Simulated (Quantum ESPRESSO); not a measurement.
# Bands by layer and vacuum level of the (001) face of hcp Ru (8-atom slab), part 2 of 3

How far below the vacuum do the levels of the (001) face of hcp Ru (8-atom slab) lie, and where along the normal do they sit?

From the literature, measured:
- Core-level shift, Ru 3d5/2 SCLS, clean surface, first layer S1 against bulk (positive = more strongly bound), fit strategy (i): -366 meV (high-resolution synchrotron XPS; clean single crystal in UHV, below 130 K; value depends slightly on fit strategy (-360 meV in strategy ii)). “Surface Core Level Shifts of Clean and Oxygen Covered Ru(0001)”, 2001, arxiv:cond-mat/0102350.
- Core-level shift, Ru 3d5/2 first-layer atom S1 relative to bulk, clean surface: -371 meV (high-resolution XPS; clean single-crystal surface). “O- and H- induced surface core level shifts on Ru(0001): Prevalence of the additivity rule”, 2008, arxiv:0810.2977.
- Relaxation, delta d1, first interlayer relaxation from earlier SXRD study: -2.4 % (surface x-ray diffraction; Ru(0001) crystal, earlier work; Literature value cited from an earlier study; possible hydrogen adsorption effect debated). Quoted in “Determining the structure of Ru(0001) from low-energy electron diffraction of a single terrace”, 2006, arxiv:cond-mat/0601475.

Quantum ESPRESSO 7.5; DFT, PBEsol, plane waves, ultrasoft GBRV pseudopotentials, scalar-relativistic.

So far: Set-up; Relaxation.

### 3. Self-consistent run

The self-consistent run comes first.

scf.in

```
&control
  calculation = 'scf'
  prefix = 'pes'
  outdir = './tmp'
  pseudo_dir = './pp'
  tprnfor = .true.
/
&system
  ibrav = 0
  nat = 8
  ntyp = 1
  ecutwfc = 40.0
  ecutrho = 200.0
  occupations = 'smearing'
  nbnd = 72
  smearing = 'fd'
  degauss = 0.00367
/
&electrons
  conv_thr = 4.8e-08
  mixing_beta = 0.3
  electron_maxstep = 120
  mixing_mode = 'local-TF'
/
ATOMIC_SPECIES
Ru 101.0700 ru_pbesol_v1.2.uspp.F.UPF
CELL_PARAMETERS angstrom
 2.706000040 0.000000000 0.000000000
 1.353000020 2.343463690 0.000000000
 0.000000000 0.000000000 28.983122190
ATOMIC_POSITIONS crystal
Ru 0.000000000 0.000000000 0.753665470
Ru 0.666666670 0.666666670 0.683239170
Ru 0.000000000 0.000000000 0.610205780
Ru 0.666666670 0.666666670 0.536925730
Ru 0.000000000 0.000000000 0.463074270
Ru 0.666666670 0.666666670 0.389794220
Ru 0.000000000 0.000000000 0.316760830
Ru 0.666666670 0.666666670 0.246334530
K_POINTS automatic
18 18 1 0 0 0
```

Command:

```console
OMP_NUM_THREADS=1 mpirun -n 4 pw.x -nk 4 -in scf.in > scf.out
```

Log:

```text
[banner, memory and clock lines left out]
Program PWSCF v.7.5 starts

          URL

     Message from routine setup:
     using ibrav=0 with symmetry is DISCOURAGED, use correct ibrav instead

     G-vector sticks info

     bravais-lattice index     =            0
     lattice parameter (alat)  =       5.1136  a.u.
     unit-cell volume          =    1240.3030 (a.u.)^3
     number of atoms/cell      =            8
     number of atomic types    =            1
     number of electrons       =       128.00
     number of Kohn-Sham states=           72
     kinetic-energy cutoff     =      40.0000  Ry
     charge density cutoff     =     200.0000  Ry
     scf convergence threshold =      4.8E-08
     mixing beta               =       0.3000
     number of iterations used =            8  local-TF  mixing
     Exchange-correlation= SLA  PW   PSX  PSC
                           (   1   4  10   8   0   0   0)

     celldm(1)=   5.113599  celldm(2)=   0.000000  celldm(3)=   0.000000
     celldm(4)=   0.000000  celldm(5)=   0.000000  celldm(6)=   0.000000

     crystal axes: (cart. coord. in units of alat)
               a(1) = (   1.000000   0.000000   0.000000 )
               a(2) = (   0.500000   0.866025   0.000000 )
               a(3) = (   0.000000   0.000000  10.710688 )

     reciprocal axes: (cart. coord. in units 2 pi/alat)
               b(1) = (  1.000000 -0.577351  0.000000 )
               b(2) = (  0.000000  1.154701  0.000000 )
               b(3) = (  0.000000  0.000000  0.093365 )

     PseudoPot. # 1 for Ru read from file:
     ./pp/ru_pbesol_v1.2.uspp.F.UPF
     Pseudo is Ultrasoft + core correction, Zval = 16.0
     Generated by new atomic code, or converted to UPF format
     Using radial grid of  967 points,  6 beta functions with:
                l(1) =   0
                l(2) =   0
                l(3) =   1
                l(4) =   1
                l(5) =   2
                l(6) =   2
     Q(r) pseudized with  8 coefficients,  rinner =    1.300   1.300   1.300
                                                       1.300   1.300

     atomic species   valence    mass     pseudopotential
     Ru               16.00   101.07000     Ru( 1.00)

     12 Sym. Ops., with inversion, found ( 6 have fractional translation)

   Cartesian axes

     site n.     atom                  positions (alat units)
         1        Ru     tau(   1) = (   0.0000000   0.0000000   8.0722757  )
         2        Ru     tau(   2) = (   1.0000000   0.5773500   7.3179616  )
         3        Ru     tau(   3) = (   0.0000000   0.0000000   6.5357237  )
         4        Ru     tau(   4) = (   1.0000000   0.5773500   5.7508440  )
         5        Ru     tau(   5) = (   0.0000000   0.0000000   4.9598440  )
         6        Ru     tau(   6) = (   1.0000000   0.5773500   4.1749643  )
         7        Ru     tau(   7) = (   0.0000000   0.0000000   3.3927264  )
         8        Ru     tau(   8) = (   1.0000000   0.5773500   2.6384123  )

     number of k points=    37  Fermi-Dirac smearing, width (Ry)=  0.0037
                       cart. coord. in units 2pi/alat
        k(    1) = (   0.0000000   0.0000000   0.0000000), wk =   0.0061728
        k(    2) = (   0.0000000   0.0641501   0.0000000), wk =   0.0370370
        k(    3) = (   0.0000000   0.1283001   0.0000000), wk =   0.0370370
        k(    4) = (   0.0000000   0.1924502   0.0000000), wk =   0.0370370
        k(    5) = (   0.0000000   0.2566002   0.0000000), wk =   0.0370370
        k(    6) = (   0.0000000   0.3207503   0.0000000), wk =   0.0370370
        k(    7) = (   0.0000000   0.3849004   0.0000000), wk =   0.0370370
        k(    8) = (   0.0000000   0.4490504   0.0000000), wk =   0.0370370
        k(    9) = (   0.0000000   0.5132005   0.0000000), wk =   0.0370370
        k(   10) = (   0.0000000  -0.5773505   0.0000000), wk =   0.0185185
        k(   11) = (   0.0555556   0.0962251   0.0000000), wk =   0.0370370
        k(   12) = (   0.0555556   0.1603751   0.0000000), wk =   0.0740741
        k(   13) = (   0.0555556   0.2245252   0.0000000), wk =   0.0740741
        k(   14) = (   0.0555556   0.2886753   0.0000000), wk =   0.0740741
        k(   15) = (   0.0555556   0.3528253   0.0000000), wk =   0.0740741
        k(   16) = (   0.0555556   0.4169754   0.0000000), wk =   0.0740741
[...]
k(   30) = (   0.1666667  -0.6094256   0.0000000), wk =   0.0740741
        k(   31) = (   0.2222222   0.3849004   0.0000000), wk =   0.0370370
        k(   32) = (   0.2222222  -0.7056507   0.0000000), wk =   0.0740741
        k(   33) = (   0.2222222  -0.6415006   0.0000000), wk =   0.0740741
        k(   34) = (   0.2222222  -0.5773505   0.0000000), wk =   0.0370370
        k(   35) = (   0.2777778  -0.6735756   0.0000000), wk =   0.0370370
        k(   36) = (   0.2777778  -0.6094256   0.0000000), wk =   0.0740741
        k(   37) = (   0.3333333  -0.5773505   0.0000000), wk =   0.0123457

     Dense  grid:    59323 G-vectors     FFT dimensions: (  24,  24, 250)

     Smooth grid:    42467 G-vectors     FFT dimensions: (  24,  24, 225)

     Initial potential from superposition of free atoms

     starting charge     119.9999, renormalised to     128.0000

     negative rho (up, down):  6.214E-01 0.000E+00
     Starting wfcs are  104 randomized atomic wfcs

     per-process dynamical memory:   108.1 Mb

     Self-consistent Calculation

     iteration #  1     ecut=    40.00 Ry     beta= 0.30
     Davidson diagonalization with overlap
     ethr =  1.00E-02,  avg # of iterations =  2.0

     negative rho (up, down):  6.100E-01 0.000E+00

     total energy              =   -1555.54825786 Ry
     estimated scf accuracy    <      13.19089876 Ry

     iteration #  2     ecut=    40.00 Ry     beta= 0.30
     Davidson diagonalization with overlap
     ethr =  1.00E-02,  avg # of iterations =  1.0

     negative rho (up, down):  6.121E-01 0.000E+00

     total energy              =   -1552.24295709 Ry
     estimated scf accuracy    <       6.88027919 Ry

     iteration #  3     ecut=    40.00 Ry     beta= 0.30
     Davidson diagonalization with overlap
     ethr =  5.38E-03,  avg # of iterations =  2.8

     negative rho (up, down):  6.334E-01 0.000E+00

     total energy              =   -1553.73638832 Ry
     estimated scf accuracy    <       0.57448948 Ry

     iteration #  4     ecut=    40.00 Ry     beta= 0.30
     Davidson diagonalization with overlap
     ethr =  4.49E-04,  avg # of iterations =  2.8

     negative rho (up, down):  6.406E-01 0.000E+00

     total energy              =   -1553.78601657 Ry
[...]
Davidson diagonalization with overlap
     ethr =  1.00E-09,  avg # of iterations =  4.5

     negative rho (up, down):  6.063E-01 0.000E+00

     total energy              =   -1553.79857491 Ry
     estimated scf accuracy    <       0.00000317 Ry

     iteration # 19     ecut=    40.00 Ry     beta= 0.30
     Davidson diagonalization with overlap
     ethr =  1.00E-09,  avg # of iterations =  3.8

     negative rho (up, down):  6.062E-01 0.000E+00

     total energy              =   -1553.79857516 Ry
     estimated scf accuracy    <       0.00000064 Ry

     iteration # 20     ecut=    40.00 Ry     beta= 0.30
     Davidson diagonalization with overlap
     ethr =  5.03E-10,  avg # of iterations =  1.1

     negative rho (up, down):  6.062E-01 0.000E+00

     total energy              =   -1553.79857535 Ry
     estimated scf accuracy    <       0.00000007 Ry

     iteration # 21     ecut=    40.00 Ry     beta= 0.30
     Davidson diagonalization with overlap
     ethr =  5.39E-11,  avg # of iterations =  4.9

     negative rho (up, down):  6.062E-01 0.000E+00

     total energy              =   -1553.79857534 Ry
     estimated scf accuracy    <       0.00000027 Ry

     iteration # 22     ecut=    40.00 Ry     beta= 0.30
     Davidson diagonalization with overlap
     ethr =  5.39E-11,  avg # of iterations =  3.8

     negative rho (up, down):  6.062E-01 0.000E+00

     End of self-consistent calculation

          k = 0.0000 0.0000 0.0000 (  5271 PWs)   bands (ev):

   -61.2995 -61.2992 -61.1422 -61.0943 -61.0275 -60.9730 -60.8053 -60.8053
   -31.7367 -31.6904 -31.4588 -31.2011 -30.9187 -30.8775 -30.8775 -30.8774
   -30.8774 -30.7142 -30.7142 -30.7050 -30.6747 -30.6747 -30.6181 -30.6181
   -30.5930 -30.5720 -30.5720 -30.5341 -30.3899 -30.3899 -30.3899 -30.3899
     3.9434   4.3258   4.9963   5.5584   5.7076   5.7301   6.0251   6.0910
     8.9313   8.9313   8.9486   8.9487   9.0731   9.0731   9.1175   9.1175
     9.1471   9.1876   9.3500   9.3500   9.4535   9.5189   9.5960   9.5961
     9.7820   9.8036   9.8037   9.9240   9.9240  10.5973  10.6666  10.6667
    11.0824  11.0824  11.6741  11.6741  11.7541  12.2641  12.2641  12.7679

          k = 0.0000 0.0642 0.0000 (  5265 PWs)   bands (ev):

   -61.2957 -61.2954 -61.1381 -61.0909 -61.0250 -60.9710 -60.8025 -60.8025
   -31.7270 -31.6825 -31.4550 -31.2052 -30.9525 -30.9006 -30.8839 -30.8838
   -30.8728 -30.7412 -30.7212 -30.7117 -30.6901 -30.6804 -30.6226 -30.6225
   -30.6172 -30.5754 -30.5728 -30.5405 -30.4100 -30.4096 -30.3948 -30.3948
     4.0570   4.4356   5.1020   5.6551   5.8020   5.8292   6.1287   6.2014
     8.7890   8.8385   8.8506   8.9829   9.0085   9.0258   9.0314   9.1461
     9.1900   9.1949   9.2167   9.4085   9.4294   9.5380   9.5890   9.6622
[...]
k = 0.0000 0.1283 0.0000 (  5227 PWs)   bands (ev):

[...]
k = 0.0000 0.1925 0.0000 (  5253 PWs)   bands (ev):

[...]
k = 0.0000 0.2566 0.0000 (  5277 PWs)   bands (ev):

[...]
k = 0.0000 0.3208 0.0000 (  5315 PWs)   bands (ev):

[...]
k = 0.0000 0.3849 0.0000 (  5317 PWs)   bands (ev):

[...]
k = 0.0000 0.4491 0.0000 (  5327 PWs)   bands (ev):

[...]
k = 0.0000 0.5132 0.0000 (  5321 PWs)   bands (ev):

[...]
k = 0.0000-0.5774 0.0000 (  5334 PWs)   bands (ev):

[...]
k = 0.0556 0.0962 0.0000 (  5243 PWs)   bands (ev):

[...]
k = 0.0556 0.1604 0.0000 (  5243 PWs)   bands (ev):

[...]
k = 0.0556 0.2245 0.0000 (  5268 PWs)   bands (ev):

[...]
k = 0.0556 0.2887 0.0000 (  5286 PWs)   bands (ev):

[...]
k = 0.0556 0.3528 0.0000 (  5310 PWs)   bands (ev):

[...]
k = 0.0556 0.4170 0.0000 (  5331 PWs)   bands (ev):

[...]
k = 0.0556 0.4811 0.0000 (  5331 PWs)   bands (ev):

[...]
k = 0.0556-0.6094 0.0000 (  5312 PWs)   bands (ev):

[...]
k = 0.1111 0.1925 0.0000 (  5275 PWs)   bands (ev):

[...]
k = 0.1111 0.2566 0.0000 (  5282 PWs)   bands (ev):

[...]
k = 0.1111 0.3208 0.0000 (  5300 PWs)   bands (ev):

[...]
k = 0.1111 0.3849 0.0000 (  5307 PWs)   bands (ev):

[...]
k = 0.1111 0.4491 0.0000 (  5335 PWs)   bands (ev):

[...]
k = 0.1111-0.6415 0.0000 (  5319 PWs)   bands (ev):

[...]
k = 0.1111-0.5774 0.0000 (  5312 PWs)   bands (ev):

[...]
k = 0.1667 0.2887 0.0000 (  5293 PWs)   bands (ev):

[...]
k = 0.1667 0.3528 0.0000 (  5301 PWs)   bands (ev):

[...]
k = 0.1667 0.4170 0.0000 (  5303 PWs)   bands (ev):

[...]
k = 0.1667-0.6736 0.0000 (  5320 PWs)   bands (ev):

[...]
k = 0.1667-0.6094 0.0000 (  5311 PWs)   bands (ev):

[...]
k = 0.2222 0.3849 0.0000 (  5303 PWs)   bands (ev):

[...]
k = 0.2222-0.7057 0.0000 (  5313 PWs)   bands (ev):

[...]
k = 0.2222-0.6415 0.0000 (  5297 PWs)   bands (ev):

[...]
k = 0.2222-0.5774 0.0000 (  5305 PWs)   bands (ev):

[...]
k = 0.2778-0.6736 0.0000 (  5303 PWs)   bands (ev):

[...]
k = 0.2778-0.6094 0.0000 (  5290 PWs)   bands (ev):

[...]
k = 0.3333-0.5774 0.0000 (  5295 PWs)   bands (ev):

[...]
-31.5342 -31.5342 -31.4697 -31.4697 -31.4525 -31.4496 -31.3202 -31.3202
   -31.2983 -31.2047 -31.1544 -31.1544 -31.0919 -31.0050 -30.9239 -30.9239
   -30.8784 -30.8781 -30.7991 -30.7991 -30.7379 -30.7379 -30.6556 -30.6556
     6.2765   6.4908   7.0174   7.1580   7.1580   7.2360   7.2360   7.4400
     7.4400   7.5381   7.8395   7.8395   7.8599   7.9971   8.0975   9.0107
     9.0107   9.1161   9.1161   9.2212   9.2212   9.6883   9.6962   9.7298
     9.7298  10.6765  10.6973  10.8126  11.0159  11.7031  12.5488  12.6046
    12.6046  13.0096  13.0096  13.1019  13.1019  13.1549  13.1549  13.1970

     the Fermi energy is    11.9205 ev

!    total energy              =   -1553.79857537 Ry
     estimated scf accuracy    <          3.5E-09 Ry
     smearing contrib. (-TS)   =      -0.00479707 Ry
     internal energy E=F+TS    =   -1553.79377830 Ry

     The total energy is F=E-TS. E is the sum of the following terms:
     one-electron contribution =  -14905.91941090 Ry
     hartree contribution      =    7492.34799508 Ry
     xc contribution           =    -206.00668124 Ry
     ewald contribution        =    6065.78431876 Ry

     convergence has been achieved in  22 iterations

     negative rho (up, down):  6.062E-01 0.000E+00

     Forces acting on atoms (cartesian axes, Ry/au):

     atom    1 type  1   force =     0.00000000    0.00000000   -0.00221207
     atom    2 type  1   force =     0.00000000    0.00000000    0.00340179
     atom    3 type  1   force =     0.00000000    0.00000000   -0.00190975
     atom    4 type  1   force =     0.00000000    0.00000000   -0.00848827
     atom    5 type  1   force =     0.00000000   -0.00000000    0.00848827
     atom    6 type  1   force =     0.00000000   -0.00000000    0.00190975
     atom    7 type  1   force =     0.00000000    0.00000000   -0.00340179
     atom    8 type  1   force =     0.00000000    0.00000000    0.00221207

     Total force =     0.013577     Total SCF correction =     0.000513

     XML data file, charge density, pseudopotentials, collected wavefunctions

                                        0.00s GPU  (    1138 calls)
```

Elapsed: 1.8 min, on 4 MPI ranks of Intel Xeon 6975P-C (Granite Rapids), shared host; 7.3 min of CPU time.

This step gave:

```yaml
free_energy: -21140.5066 eV
fermi_energy: 11.92 eV
```

### 4. Planar potential and vacuum level

pp.x writes the bare plus Hartree potential and average.x takes its planar mean, whose flat part in the vacuum is the vacuum level.

pp.in

```
&inputpp
  prefix = 'pes'
  outdir = './tmp'
  filplot = 'v.dat'
  plot_num = 11
/
```

average.in

```
1
v.dat
1.0
400
3
3.779
```

Command:

```console
OMP_NUM_THREADS=1 pp.x -in pp.in > pp.out
OMP_NUM_THREADS=1 average.x < average.in > average.out
```

Log:

```text
[banner, memory and clock lines left out]
Program POST-PROC v.7.5 starts

          URL

     ./tmp/pes.save/

     IMPORTANT: XC functional enforced from input :
     Exchange-correlation= PBESOL
                           (   1   4  10   8   0   0   0)
     Any further DFT definition will be discarded
     Please, verify this is what you really want

     G-vector sticks info

     negative rho (up, down):  6.062E-01 0.000E+00

     Calling punch_plot, plot_num =  11
     Writing data to file  v.dat
     Message from routine chdens:
     namelist plot not found or invalid, exiting
```

The job ended after 2.2 s (1 MPI rank).

Numbers from this step:

* work function, upper face: 5.121 eV
* work function, lower face: 5.121 eV

The planar mean, electrostatic potential oscillates, so the rows of the table below give means over windows of 2.1 Å about each position, cut where the curve ends. Its maxima inside the range that stand out by 2 % of the span (Å: eV): 8.2: -2.79, 10.2: -2.11, 12.4: -1.95, 14.5: -1.71, 16.6: -1.95, 18.8: -2.11, 20.8: -2.79. Its minima: 7.2: -48.3, 9.2: -48.9, 11.3: -48.8, 13.4: -48.7, 15.6: -48.7, 17.7: -48.8, 19.8: -48.9, 21.8: -48.3.

From the Fermi level. The planar mean, electrostatic potential by z; means over each step:

| z (Å) | planar mean, electrostatic potential (eV) |
| --- | --- |
| 1.05 | 5.12 |
| 3.15 | 5.11 |
| 5.25 | 3.69 |
| 7.35 | -20.3 |
| 9.45 | -20.5 |
| 11.55 | -20.3 |
| 13.65 | -20.3 |
| 15.75 | -20.3 |
| 17.85 | -20.4 |
| 19.95 | -20.7 |
| 22.05 | -19.6 |
| 24.15 | 4.63 |
| 26.25 | 5.12 |
| 28.35 | 5.12 |

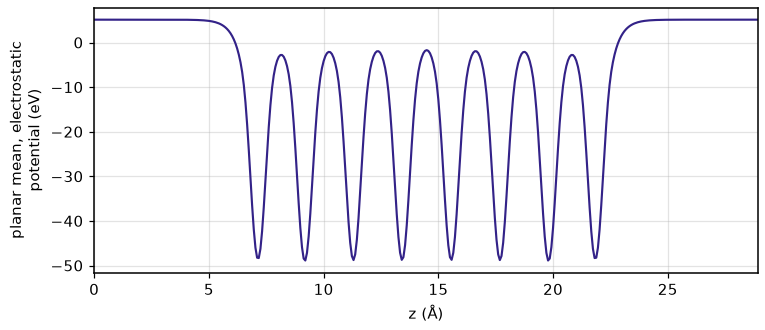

Planar mean, electrostatic potential, plotted against z.

(Continued in part 3 of 3.)

[Logs are printed without paths, hosts, clocks, repeated set-up lines and the standing remarks that a program may print on its own settings, such as how far it seeks lower states.]

[Hosts, paths, dates, database ids (printed as entryN), source tags and the programs' standing remarks are cut or masked in the printed files.]

[Maps of the electrostatic potential energy from the unnamed code leave out the sawtooth potential of an applied field or a dipole correction, so their vacuum need not be flat; work functions include it.]
